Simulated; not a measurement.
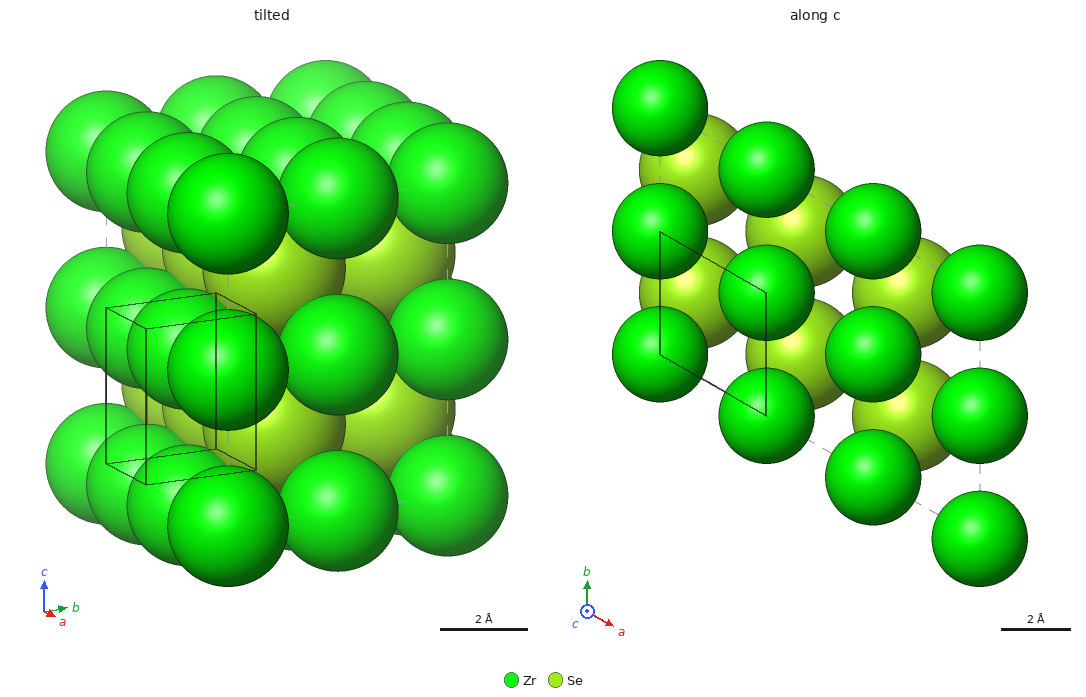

View slightly off an axis and along the c axis, drawn as a space-filling model. The drawing covers 3×2×2 cells, and the solid lines enclose one conventional unit cell.

Give a description of the structure.

- The stoichiometry is ZrSe.
- The space group is P-6m2 (No. 187); the lattice is primitive hexagonal.
- Among the common structure types it is tungsten carbide (WC) type.
- Content of the cell: 1 Zr, 1 Se (Z = 1).
- Each Zr atom is coordinated by six Se in a trigonal prismatic arrangement at about 2.7 Å. Each Se atom is coordinated by six Zr in a trigonal prismatic arrangement at about 2.7 Å. Not all metal-metal contacts are counted.

Starting structure: a structure listed in the Materials Project. Earlier steps of the study may have refined or changed the cell and positions. The program was used for an electronic-structure calculation on it.

The PBE single point behind this (2 atoms in its input) needed 2.7 s of wall time on one thread of AMD EPYC 7R43 (Zen 3). The host was shared, and the program was a development build.
